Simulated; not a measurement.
# BGeHCl+ (quintet): trial inputs and their diagnosis

2 inputs are run for BGeHCl+ (quintet) as typed; the log has to tell whether the result can be used and what must change.

The runs use an electronic-structure code, Gaussian basis; the settings change from run to run.

25 further runs of the same task are left out: 9 that didn't finish, 16 set aside as unsound or not needed.

### Step 1. The geometry

The geometry is a PBE0/def2-TZVP stationary point (not a proven minimum) of the parent state, kept for this charge and spin. No spin-orbit coupling is included. The filled d shell of Ge may be among the frozen orbitals whatever the setting's name suggests; the logs give the count.

4 atoms, charge 1, spin multiplicity 5.

Atoms are counted from 1 here; the program's logs count them from 0.

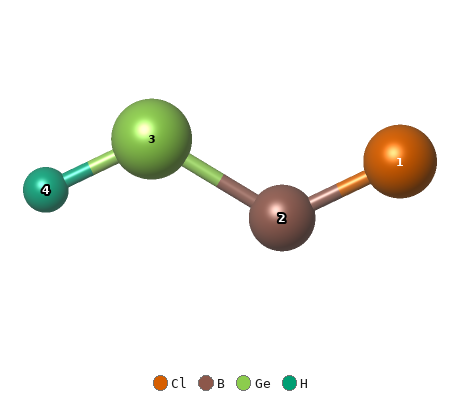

The structure; chlorine orange, boron brown, germanium green, hydrogen teal; atoms are numbered from 1 in the order of the file.

### Step 2. Input 1

Contents of in.yaml:

```yaml
crystal:
  periodic: [false, false, false]
  atoms:
    - {symbol: Cl, position_ang: [0.000000, -0.053860, 1.143581]}
    - {symbol: B, position_ang: [0.000000, 0.418925, 0.363074]}
    - {symbol: Ge, position_ang: [0.000000, -0.041381, -0.594222]}
    - {symbol: H, position_ang: [0.000000, 0.383436, -1.294027]}
basis:
  gaussian: {orbitals: cc-pVDZ}
total_charge: 1
magnetization: {spin_polarized: true, initial_magnetization: 4}
hamiltonian: {xc: {name: PBE}}
correlation: {method: ccsd, electrons: outside_noble_gas, diis_vectors: 1}
```

Launch:

```sh
$ dft run in.yaml --threads 1 --pin off --events-out ev --progress --plain --max-ram 2393MiB
```

Output, cut to the lines that bear on the results:

```text
Functional definition: PBE
  name "PBE"
  cite "Perdew, Burke & Ernzerhof, Phys. Rev. Lett. 77, 3865 (1996) doi:10.1103/PhysRevLett.77.3865"
  parent pbe
[...]
701 factors; integrals over basis functions are off by at most 3.8e-4 eV
[...]
mean field -69608.85593190 eV, -2558.0782729202 hartree, gradient 6.7e-6 eV, S^2 6.002419; 5 other end points of the search recorded, 0 dependent functions left out
20 core orbitals not correlated: weight in the atoms' cores, before any rotation towards them, 0.971 or more for the frozen orbitals, at most 0.016 for the correlated occupied ones
reference -69553.41471384 eV, -2556.0408457358 hartree; 9, 5 occupied and 35, 39 virtual orbitals, 701 factors
second order -6.27104045 eV of doubles, -0.27362466 eV of singles
cycle   1  -6.91319957 eV  change   -3.7e-1 eV  update   4.9e-2
[...]
cycle  12  -7.08519476 eV  change   -1.2e-5 eV  update   1.1e-5
Total energy: -69560.49990859 eV, -2556.3012218405 hartree
```

It took 5.5 s on 1 thread of Intel Xeon Platinum 8488C, shared host.

Diagnosis: The run converged, which proves nothing about the input. The coordinates are scaled by the bohr-ångström factor. The shortest distance is 0.82 Å, against 1.55 Å in the geometry of step 1. Its energy belongs to another geometry. Cure: restore the coordinates in ångström.

### Step 3. Input 2

Contents of in.yaml:

```yaml
crystal:
  periodic: [false, false, false]
  atoms:
    - {symbol: Cl, position_ang: [0.000000, -0.101777, 2.160962]}
    - {symbol: B, position_ang: [0.000000, 0.791619, 0.686080]}
    - {symbol: Ge, position_ang: [0.000000, -0.078196, -1.122868]}
    - {symbol: H, position_ang: [0.000000, 0.724557, -2.445252]}
basis:
  gaussian: {orbitals: cc-pVDZ}
total_charge: 1
magnetization: {spin_polarized: false, initial_magnetization: 4}
correlation: {method: fic_mrcisd_q, electrons: outside_noble_gas, active_space: {window: {electrons: 6, orbitals: 6}, states: [{multiplicity: 5, weights: [1, 1]}], root: 2}}
```

Same command.

Output:

```text
Error: the active space averages no state 2, counted from zero
```

Wall time 0.03 s (1 thread of Intel Xeon Platinum 8488C, shared host).

What is wrong: The run was refused. The root asked for lies beyond the states averaged. Cure: average more states or name a lower root.

### Step 4. Summary

| input | level | ended | cause | time |
| --- | --- | --- | --- | --- |
| 1 | CCSD/cc-pVDZ | converged | the coordinates are scaled by the bohr-ångström factor | 5.5 s |
| 2 | MRCISD+Q(6,6)/cc-pVDZ | refused | the root asked for lies beyond the states averaged | 0.03 s |

1 converged, 1 refused. The input that converges on a wrong geometry or spin is the dangerous one: no error points at it, so geometry and ⟨S²⟩ have to be checked.
